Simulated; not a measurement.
# Formation energy of Si_La in La₂O₃

Si on a La site (Si_La) in La₂O₃ (P3̄m1), in a supercell of 90 atoms. The energies are PBEsol results of an electronic-structure code. Formation energies are given with chemical potentials of the pure elements. For La that is the La-rich limit. Other conditions shift all charge states alike, by an amount that depends on the compounds of Si too. The solid line is the lowest formation energy, dotted lines continue each charge state, and the slope is the charge.

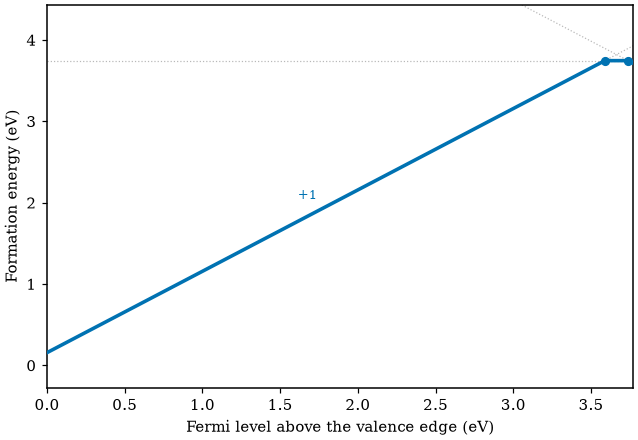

From the valence edge to the conduction edge the lowest charge state goes +1 → 0 → −1. The transition levels are ε(+1/0) = 3.59 eV and ε(0/−1) = 3.74 eV above the valence edge. ε(+1/0) and ε(0/−1) lie so close to a band edge that a cell of 90 atoms can't tell them from shallow levels.

| charge state | formation energy at the valence edge (eV) | at the conduction edge (eV) |
| --- | --- | --- |
| +1 | 0.16 | 3.93 |
| 0 | 3.74 | 3.74 |
| −1 | 7.48 | 3.71 |

Charge states from +1 to −1 were run. Charged states carry corrections for the periodic images and the potential's zero, of up to 0.29 eV. The gap of 3.77 eV is that of PBEsol, which is as a rule too small; with a hybrid functional levels can move by an eV or more too. Si is taken from the pure element. If one of its compounds is more stable under these conditions, the defect costs more, by the same amount in every charge state.

Values given without a source come from calculations.

Wall times in the study that this comes from, which may hold more runs than are used here, all on 4 threads of Arm Neoverse V1, shared host:

| run | level | formula | atoms | charge | k-mesh | cutoff | runs | wall time |
| --- | --- | --- | --- | --- | --- | --- | --- | --- |
| relaxation of atoms | PBEsol | La35SiO54 | 90 | -1 | 1×1×1 | 420 eV | 1 | 12 min |
| relaxation of atoms | PBEsol, spin-polarised | La35SiO54 | 90 | 0 | 1×1×1 | 420 eV | 1 | 29 min |
| relaxation of atoms | PBEsol | La35SiO54 | 90 | +1 | 1×1×1 | 420 eV | 1 | 9.9 min |
| relaxation of atoms | PBEsol | La2O3 | 90 | 0 | 1×1×1 | 420 eV | 1 | 58 s |
| SCF and bands | PBEsol | La2O3 | 5 | 0 | 8×8×5 | 420 eV | 2 | 4.9 to 5.1 s each |
| SCF, from a saved state | PBEsol | La35SiO54 | 90 | -1 | 2×2×2 | 420 eV | 1 | 6.5 min |
| SCF, from a saved state | PBEsol, spin-polarised | La35SiO54 | 90 | 0 | 2×2×2 | 420 eV | 2 | 15 to 20 min each |
| SCF and fields at the nuclei, from a saved state | PBEsol, spin-polarised | La35SiO54 | 90 | 0 | 2×2×2 | 420 eV | 1 | 12 min |
| SCF, from a saved state | PBEsol | La35SiO54 | 90 | +1 | 2×2×2 | 420 eV | 1 | 6.8 min |
| SCF | PBEsol | La2O3 | 90 | 0 | 2×2×2 | 420 eV | 1 | 2.2 min |
| place-levels (post-processing) | PBEsol | La35SiO54 | 90 | 0 | – | – | 1 | 0.45 s |

Each time is that of one step. Some steps read the files of earlier runs, which need not all be listed here.
